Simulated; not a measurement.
# ReS2: what the settings do to the optical spectrum

Aim: to see which settings the spectrum of ReS2 depends on, and what each costs.

Method: DFT, PBEsol, plane-wave PAW, default files, scalar-relativistic, independent-particle optical response without local fields.

## 1. Starting point

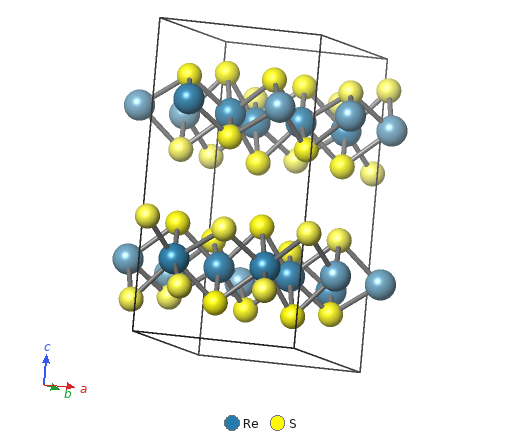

The starting structure, seen slightly off an axis (rhenium blue, sulfur yellow). Some periodic images of atoms are drawn too.

## 2. Spectrum

The spectrum is a sum over vertical transitions between filled and empty bands at the fixed density, so many empty bands are needed.

input.yaml

```yaml
crystal:
  lattice:
    - [6.3995039791, 0.0, 0.0]
    - [3.1426413637, 5.6935693714, 0.0]
    - [0.1305521424, 3.3696191671, 12.8315308731]
  atoms:
    - { symbol: Re, position: [0.23791434, 0.96114634, 0.7513326] }
    - { symbol: Re, position: [0.7396055, 0.46415308, 0.25060946] }
    - { symbol: Re, position: [0.2603945, 0.53584692, 0.74939054] }
    - { symbol: Re, position: [0.81179443, 0.93427174, 0.75408355] }
    - { symbol: Re, position: [0.68651911, 0.56272253, 0.74663582] }
    - { symbol: Re, position: [0.76208566, 0.03885366, 0.2486674] }
    - { symbol: Re, position: [0.31348089, 0.43727747, 0.25336418] }
    - { symbol: Re, position: [0.18820557, 0.06572826, 0.24591645] }
    - { symbol: S, position: [0.8988384, 0.7166699, 0.62895414] }
    - { symbol: S, position: [0.40051432, 0.21957866, 0.12829888] }
    - { symbol: S, position: [0.6406834, 0.23183327, 0.38504228] }
    - { symbol: S, position: [0.86099678, 0.27108808, 0.11429109] }
    - { symbol: S, position: [0.40719242, 0.20749476, 0.65804174] }
    - { symbol: S, position: [0.09110093, 0.28952582, 0.84267006] }
    - { symbol: S, position: [0.59280758, 0.79250524, 0.34195826] }
    - { symbol: S, position: [0.1011616, 0.2833301, 0.37104586] }
    - { symbol: S, position: [0.86807674, 0.24368232, 0.64514213] }
    - { symbol: S, position: [0.63018619, 0.2533939, 0.85554758] }
    - { symbol: S, position: [0.13192326, 0.75631768, 0.35485787] }
    - { symbol: S, position: [0.3593166, 0.76816673, 0.61495772] }
    - { symbol: S, position: [0.13900322, 0.72891192, 0.88570891] }
    - { symbol: S, position: [0.36981381, 0.7466061, 0.14445242] }
    - { symbol: S, position: [0.59948568, 0.78042134, 0.87170112] }
    - { symbol: S, position: [0.90889907, 0.71047418, 0.15732994] }
kpoints:
  mp_grid: { grid: [4, 4, 2] }
scf:
  occupations: { method: fixed }
hamiltonian:
  xc: pbesol
  pseudopotentials: { kind: paw }
output:
  optics:
    e_range: [0, 12]
    de: 0.05
    sigma: 0.1
    nscf_kmesh: { grid: [4, 4, 2] }
    bands: { spectra_wanted_up_to: 12 }
```

Started as:

```console
$ dft run input.yaml --threads 8 --pin off --max-ram 16384MiB --backend cpu --events-out ev --progress --plain --runs-dir out
```

Numbers of over 12 decimals in the logs are rounded to 6 here.

Output:

```text
[...]
Crystal: 24 atoms, lattice volume = 467.530 Å³
Basis set: ecut = 420 eV, 9145 PW (Γ)
Bands: 132, of which v1, the nominal top of the filled ones, is band 108 counted from 1 (107 counted from 0)
[...]
Space group: P-1 (ITA 2), of the structure as read, at distance tolerance 7.8e-5 Å
k-points: 20 of 32
[...]
preconditioner: auto → Resta (q_TF=auto, 2.399 Å⁻¹)  ε∞=7.9  [insulator: Δε(μ)=1.260 eV  Ē_g=8.031 eV  n_scr=112 (ndim 8)  ℏωp=21.2 eV  f_vac=0.080  ε∞_Penn≈7.9]
[...]
SCF 1 converged in 16 iterations: F = -100071.636303 eV  dr2 = 7.49e-12
[...]
SCF converged after 16 iterations
Free energy (F): -100071.636303 eV
[...]
Fermi energy:    9.443973 eV
[...]
(head of the table of spectra)
# eps_inf(xx yy zz) = 15.559621 15.253930 8.329290
# eps_inf_bands = all
# eps_inf_summed_bands(xx yy zz) = 15.459881 15.151234 8.221642
# eps_inf_completed(xx yy zz) = 15.559621 15.253930 8.329290
# k_sum = mesh_cells
# eps2_relative_error = 0.0014
# eps_inf_relative_error = 0.0039
# f_sum_n_eff(xx yy zz) = 163.012181 162.641694 161.639101 of n_electrons = 216.000000
# f_sum_n_eff_momentum_only(xx yy zz) = 173.051149 172.713068 171.843710
# n_bands = 226
# n_bands_set_by = photon_energy
# valid_up_to_ev = 16.250913
# evaluated_top_ev = 97.850000
# all_electron_strengths = true
# band_completion = completed
# lanczos_steps = 9
# wanted_up_to_ev = 12.000000
# change_inside_cells = 0.0004 (estimated)
```

Wall time 10 min (8 threads of Arm Neoverse V1, shared host); peak memory 7.6 GiB; 73 min of CPU time.

Numbers from this step:

| Property | Result |
| --- | --- |
| electronic dielectric constant ε∞, mean over x, y and z (by symmetry where fewer were run) | 13.05 |
| absorption onset, first axis (α over 10⁴ cm⁻¹, or the direct gap if that lies higher) | 1.524 eV |
| main peak of Im epsilon, first axis | 2.284 eV |
| photocurrent from vertical transitions in a film 500 nm thick on a perfect mirror (two passes), AM1.5G, no front reflection, all carriers collected | 35.43 mA/cm² |
| least direct gap on the mesh | 1.272 eV |
| bands summed | 226 |
| spectra valid up to | 16.25 eV |
| program's estimate of the k-sum error in Im epsilon | 0.14 % |
| electrons in the f-sum | 163.0 |

The Im ε has structure finer than the step of the table below, so its rows give means over 1 eV, whole bins alone (the curve runs from 0 to 12 eV). Peaks (eV: height): E ∥ x 2.3: 21.3, 4.2: 16.4; E ∥ y 2.7: 17.9, 4.2: 17.7; E ∥ z 6.0: 16.2.

The Im ε by photon energy; means over each step:

```tsv
photon energy (eV)	E ∥ x	E ∥ y	E ∥ z
1	0.0524	0.605	0.0673
2	12.6	10.5	1.46
3	16.6	15.8	3.01
4	14.1	15.9	4.57
5	13.0	12.8	6.53
6	8.71	7.78	12.6
7	5.33	5.98	9.39
8	4.73	4.68	6.34
9	3.88	4.06	6.60
10	3.73	3.74	6.82
11	3.66	3.69	5.25
```

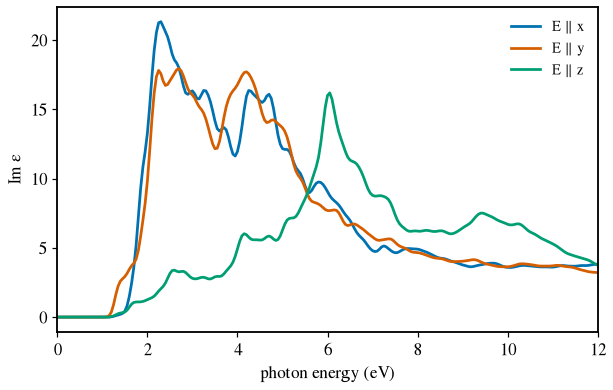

Im ε against photon energy.

## 3. Functional r2SCAN

r2SCAN is a meta-GGA; through the kinetic-energy density it tends to open gaps somewhat over a GGA.

This step: DFT, r2SCAN, plane-wave PAW, default files, scalar-relativistic, independent-particle optical response without local fields.

Edit input.yaml of step 2 so:

```diff
@@ -35,3 +35,3 @@
 hamiltonian:
-  xc: pbesol
+  xc: r2scan
   pseudopotentials: { kind: paw }
```

Output:

```text
[...]
Crystal: 24 atoms, lattice volume = 467.530 Å³
Basis set: ecut = 500 eV, 11863 PW (Γ), exchange–correlation on 192×192×400 points (64 copies of the dense FFT grid, shifted against one another)
Bands: 132, of which v1, the nominal top of the filled ones, is band 108 counted from 1 (107 counted from 0)
[...]
k-points: 20 of 32
[...]
SCF 1 converged in 16 iterations: F = -101555.669415 eV  dr2 = 5.89e-12
[...]
SCF converged after 16 iterations
Free energy (F): -101555.669415 eV
[...]
Fermi energy:    9.338848 eV
[...]
(head of the table of spectra)
# eps_inf(xx yy zz) = 14.085315 13.691380 7.609214
# eps_inf_bands = all
# eps_inf_summed_bands(xx yy zz) = 13.990314 13.593133 7.507151
# eps_inf_completed(xx yy zz) = 14.085315 13.691380 7.609214
# k_sum = mesh_cells
# eps2_relative_error = 0.0014
# eps_inf_relative_error = 0.0039
# f_sum_n_eff(xx yy zz) = 170.271300 169.842248 168.934718 of n_electrons = 216.000000
# f_sum_n_eff_momentum_only(xx yy zz) = 164.693863 164.337176 163.540836
# n_bands = 226
# n_bands_set_by = photon_energy
# valid_up_to_ev = 17.225218
# evaluated_top_ev = 100.700000
# all_electron_strengths = true
# band_completion = completed
# lanczos_steps = 9
# wanted_up_to_ev = 12.000000
# change_inside_cells = 0.0004 (estimated)
```

Elapsed: 14 min, on 8 threads; peak memory 9 GiB; 1.8 h of CPU time.

Numbers from this step:

- electronic dielectric constant ε∞, mean over x, y and z (by symmetry where fewer were run): 11.80
- absorption onset, first axis (α over 10⁴ cm⁻¹, or the direct gap if that lies higher): 1.670 eV
- main peak of Im epsilon, first axis: 2.446 eV
- photocurrent from vertical transitions in a film 500 nm thick on a perfect mirror (two passes), AM1.5G, no front reflection, all carriers collected: 32.03 mA/cm²
- least direct gap on the mesh: 1.384 eV
- spectra valid up to: 17.23 eV
- electrons in the f-sum: 170.3

The Im ε, E ∥ x has structure finer than the step of the table below, so its rows give means over 1 eV, whole bins alone (the curve runs from 0 to 12 eV). Peaks (eV: height): base run 2.3: 21.3, 4.2: 16.4; functional r2SCAN 2.5: 20.1, 5.0: 15.1.

The runs together, line E ∥ x. Im ε, E ∥ x against photon energy; means over each step:

```tsv
photon energy (eV)	base run	functional r2SCAN
1	0.0524	0.0173
2	12.6	9.18
3	16.6	15.6
4	14.1	11.8
5	13.0	13.4
6	8.71	8.95
7	5.33	5.88
8	4.73	4.26
9	3.88	4.02
10	3.73	3.50
11	3.66	3.52
```

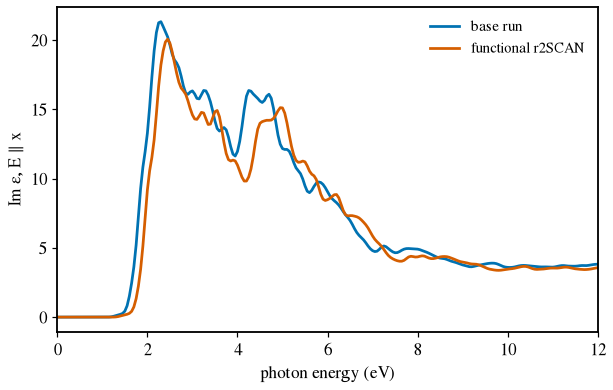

Im ε, E ∥ x against photon energy.

ε∞ goes from 13.0 to 11.8, the least direct gap goes from 1.27 to 1.38 eV, the onset goes from 1.52 to 1.67 eV and the main peak goes from 2.28 to 2.45 eV, at 1.4 times the base run's time.

## 4. Functional LDA

The cell stays as it is, so only the potential changes with the functional.

This step: DFT, LDA, plane-wave PAW, default files, scalar-relativistic, independent-particle optical response without local fields.

Edit input.yaml of step 3 so:

```diff
@@ -35,3 +35,3 @@
 hamiltonian:
-  xc: r2scan
+  xc: lda
   pseudopotentials: { kind: paw }
```

Output:

```text
[...]
Crystal: 24 atoms, lattice volume = 467.530 Å³
Basis set: ecut = 420 eV, 9145 PW (Γ)
Bands: 132, of which v1, the nominal top of the filled ones, is band 108 counted from 1 (107 counted from 0)
[...]
k-points: 20 of 32
[...]
SCF 1 converged in 16 iterations: F = -98788.929707 eV  dr2 = 7.04e-12
[...]
SCF converged after 16 iterations
Free energy (F): -98788.929707 eV
[...]
Fermi energy:    9.278410 eV
[...]
(head of the table of spectra)
# eps_inf(xx yy zz) = 15.765074 15.498765 8.499399
# eps_inf_bands = all
# eps_inf_summed_bands(xx yy zz) = 15.663314 15.394168 8.389873
# eps_inf_completed(xx yy zz) = 15.765074 15.498765 8.499399
# k_sum = mesh_cells
# eps2_relative_error = 0.0013
# eps_inf_relative_error = 0.0039
# f_sum_n_eff(xx yy zz) = 162.402307 162.037340 161.040234 of n_electrons = 216.000000
# f_sum_n_eff_momentum_only(xx yy zz) = 173.177695 172.843481 171.951180
# n_bands = 226
# n_bands_set_by = photon_energy
# valid_up_to_ev = 16.190712
# evaluated_top_ev = 97.850000
# all_electron_strengths = true
# band_completion = completed
# lanczos_steps = 9
# wanted_up_to_ev = 12.000000
# change_inside_cells = 0.0004 (estimated)
```

Run time: 9.9 min. Hardware: 8 threads; peak memory 7.6 GiB.

Read-outs, printed or worked out from the files:

```
electronic dielectric constant ε∞, mean over x, y and z (by symmetry where fewer were run)                                                          : 13.25
absorption onset, first axis (α over 10⁴ cm⁻¹, or the direct gap if that lies higher)                                                               : 1.512 eV
main peak of Im epsilon, first axis                                                                                                                 : 2.282 eV
photocurrent from vertical transitions in a film 500 nm thick on a perfect mirror (two passes), AM1.5G, no front reflection, all carriers collected : 35.87 mA/cm²
least direct gap on the mesh                                                                                                                        : 1.260 eV
spectra valid up to                                                                                                                                 : 16.19 eV
program's estimate of the k-sum error in Im epsilon                                                                                                 : 0.13 %
electrons in the f-sum                                                                                                                              : 162.4
```

The runs together, line E ∥ x. Im ε, E ∥ x against photon energy; read off at these points:

```tsv
photon energy (eV)	base run	functional LDA
1.00	0	0
1.50	0.434	0.509
2.00	13.3	14.0
2.30	21.3	21.6
2.50	19.6	19.7
3.00	16.3	16.5
3.50	14.2	14.1
4.00	12.0	12.8
4.25	16.4	16.7
4.50	15.6	15.7
5.00	12.2	12.3
5.50	9.47	9.23
6.00	9.05	8.94
6.50	6.98	6.75
7.00	4.80	4.81
7.50	4.65	4.64
8.00	4.91	4.85
8.50	4.26	4.22
9.00	3.77	3.72
9.50	3.84	3.88
10.00	3.59	3.55
10.50	3.69	3.54
11.00	3.61	3.58
11.50	3.67	3.60
12.00	3.82	3.77
```

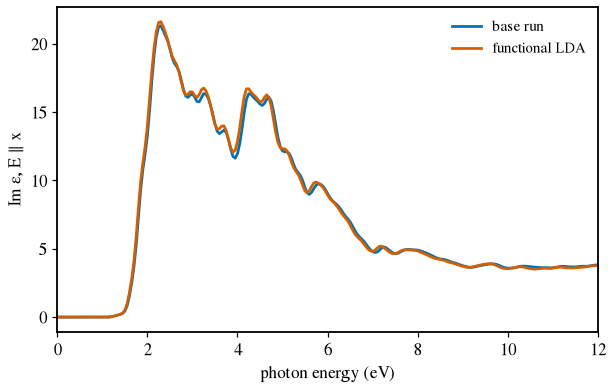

Im ε, E ∥ x against photon energy.

ε∞ goes from 13.0 to 13.3, the least direct gap goes from 1.27 to 1.26 eV, the onset goes from 1.52 to 1.51 eV and the main peak stays at 2.28 eV, at about the same cost.

## 5. Static response with local fields, r2SCAN

A static field by perturbation theory: the induced potential is included, and the Born charges come with it.

This step: DFT, r2SCAN, plane-wave PAW, default files, scalar-relativistic, static field response by perturbation theory with local fields.

Edit input.yaml of step 4 so:

```diff
@@ -35,10 +35,4 @@
 hamiltonian:
-  xc: lda
+  xc: r2scan
   pseudopotentials: { kind: paw }
-output:
-  optics:
-    e_range: [0, 12]
-    de: 0.05
-    sigma: 0.1
-    nscf_kmesh: { grid: [4, 4, 2] }
-    bands: { spectra_wanted_up_to: 12 }
+dielectric: {}
```

Output:

```text
[...]
Crystal: 24 atoms, lattice volume = 467.530 Å³
Basis set: ecut = 500 eV, 11863 PW (Γ), exchange–correlation on 192×192×400 points (64 copies of the dense FFT grid, shifted against one another)
Bands: 132, of which v1, the nominal top of the filled ones, is band 108 counted from 1 (107 counted from 0)
[...]
k-points: 20 of 32 (irreducible under 1 space group operation, time reversal used)
[...]
SCF 1 converged in 15 iterations: F = -101555.669415 eV  dr2 = 3.15e-11
[...]
DFPT response loops at Γ: preconditioner auto → Resta (q_TF=auto, 2.399 Å⁻¹)  ε∞=6.6 (no band partly filled); β = 1.00, the filter's whole step (`scf.mixing.beta` (0.50) is not read by the response loops at its default; to damp them type it under 1.00, their step now; it binds the ground state too); Broyden in place of MSR1
[...]
Bands: 109, of which v1, the nominal top of the filled ones, is band 108 counted from 1 (107 counted from 0)
k-points: 72 of 144
[...]
SCF 1 converged in 7 iterations: F = -101554.866000 eV  dr2 = 4.86e-8
[...]
WARN: field response: inside a basis, on 6×6×4 points, no mesh in reach settles it: take ε∞, Z* and everything formed from them with what they may err, as stated (eps_inf_uncertainty, zstar_uncertainty_e), and compare with field_mesh: kpoints on a denser kpoints.mp_grid
SCF converged after 15 iterations
Free energy (F): -101555.669415 eV
[...]
Fermi energy:    9.338849 eV
[...]
ε∞ (high-frequency dielectric tensor):
[...]
solved inside a basis spanned on kpoints, on 6×6×4 k-points, which do not settle them: ε∞ is read to err by 1.8e-1, Z* by 1.1e-1 e (field_mesh: kpoints solves on kpoints); Z* is corrected for what the basis lacks
```

Wall time 22 min (8 threads); peak memory 11 GiB; 2.8 h of CPU time.

Numbers from this step:

| Item | Value |
| --- | --- |
| electronic dielectric constant ε∞, mean over x, y and z (by symmetry where fewer were run) | 10.23 |

ε∞ with local fields:

```
13.59 -0.18 -0.08
-0.18 12.53 -0.17
-0.08 -0.17  4.57
```

Diagonal elements. Born, by row:

```tsv
atom	Z*xx (e)	Z*yy (e)	Z*zz (e)
Re1	-0.314	0.562	-0.257
Re2	-0.313	0.558	-0.254
Re3	-0.313	0.558	-0.254
Re4	-1.238	-0.241	-0.227
Re5	-1.233	-0.238	-0.225
Re6	-0.314	0.562	-0.257
Re7	-1.233	-0.238	-0.225
Re8	-1.238	-0.241	-0.227
S9	0.79	0.39	0.2
S10	0.792	0.392	0.202
S11	0.364	0.423	0.263
S12	0.366	0.425	0.266
S13	-0.175	-0.701	-0.033
S14	-0.177	-0.701	-0.034
S15	-0.175	-0.701	-0.033
S16	0.79	0.39	0.2
S17	0.569	-0.434	0.049
S18	0.569	-0.435	0.05
S19	0.569	-0.434	0.049
S20	0.364	0.423	0.263
S21	0.366	0.425	0.266
S22	0.569	-0.435	0.05
S23	0.792	0.392	0.202
S24	-0.177	-0.701	-0.034
```

The principal values of the ε∞ with local fields are 4.56, 12.50 and 13.62.

## 6. The ladder

Missteps, static runs and runs along another axis are left out of this table.

Times are for 8 threads of Arm Neoverse V1, shared host. The series side by side:

```tsv
no.	run	electronic dielectric constant ε∞, mean over x, y and z (by symmetry where fewer were run)	absorption onset, first axis (α over 10⁴ cm⁻¹, or the direct gap if that lies higher) (eV)	least direct gap on the mesh (eV)	main peak of Im epsilon, first axis (eV)	time	memory (GiB)
1	spectrum	13.05	1.524	1.272	2.284	10 min	7.6
2	functional r2SCAN	11.80	1.670	1.384	2.446	14 min	9.0
3	functional LDA	13.25	1.512	1.260	2.282	9.9 min	7.6
```

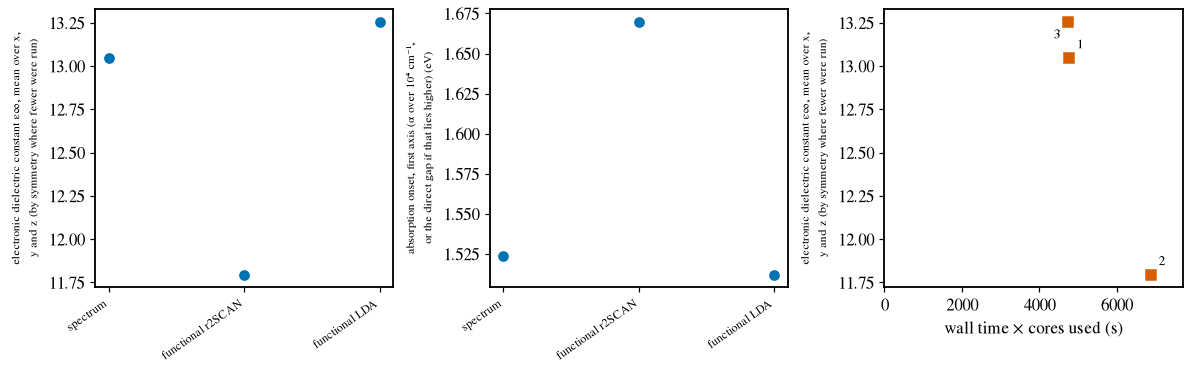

The series as plots; the last panel sets the first result against cost, with the runs numbered as in the table.

## 7. Summary of results

```
electronic dielectric constant ε∞, mean over x, y and z (by symmetry where fewer were run) (independent particles)                                  : 13.0
absorption onset, first axis (α over 10⁴ cm⁻¹, or the direct gap if that lies higher)                                                               : 1.52 eV
main peak of Im epsilon, first axis                                                                                                                 : 2.28 eV
photocurrent from vertical transitions in a film 500 nm thick on a perfect mirror (two passes), AM1.5G, no front reflection, all carriers collected : 35.4 mA/cm²
electronic dielectric constant ε∞, mean over x, y and z (by symmetry where fewer were run) (static response with local fields, r2SCAN)              : 10.2
```

ε∞ moves most in “functional r2SCAN” (-10 %) and “functional LDA” (+2 %). The absorption coefficient passes 10⁴ cm⁻¹ at 1.52 eV, in the infrared, so it absorbs across the visible. Across the runs of step 6 the electronic dielectric constant ε∞, mean over x, y and z (by symmetry where fewer were run) runs from 11.8 (functional r2SCAN) to 13.3 (functional LDA). In the base spectrum excitons and phonon-assisted transitions are missing, and so are local fields; PBEsol gaps are as a rule too small, which pulls the onset down and ε∞ up. In the base run ε includes the program's bounded estimate of what the bands above those summed add. Spin-orbit coupling is left out although heavy atoms are present.

[Logs are printed without paths, hosts, clocks, repeated set-up lines and the standing remarks that a program may print on its own settings, such as how far it seeks lower states.]

[Hosts, paths, dates, database ids (printed as entryN), source tags and the programs' standing remarks are cut or masked in the printed files.]
